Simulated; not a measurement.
# The crystal structure of LaS₂

LaS₂, tetragonal, space group P4/nmm (No. 129), with a = 4.050 Å and c = 8.331 Å. This is the relaxed structure, by r²SCAN.

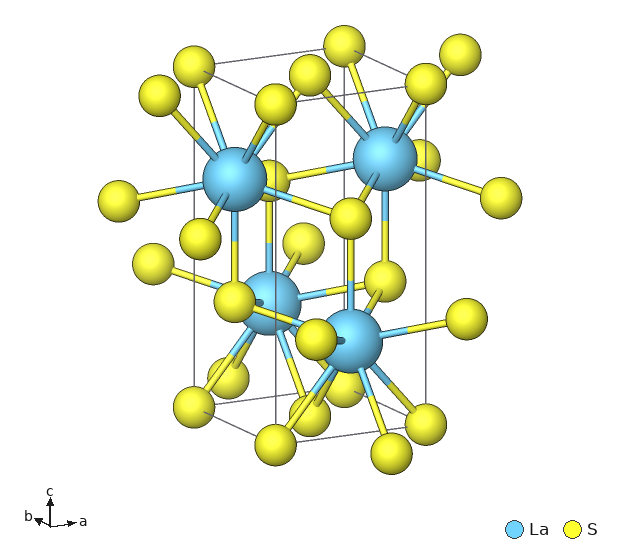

The frame is the conventional cell. Atoms beyond the cell are drawn where they complete the neighbours of those inside.

Each La has nine S neighbours, 2.96–3.06 Å away. The bonds link all atoms into one three-dimensional net.

The conventional cell holds 2 formula units in 136.6 Å³, which makes a density of 4.94 g/cm³. The run says nothing on whether this crystal structure is the stable one.

Cost of the run (cell relaxation, r2SCAN, LaS2, 6 atoms, k-mesh 8×8×4, cutoff 500 eV): 36 s of wall time on 4 threads of Arm Neoverse V1, shared host.
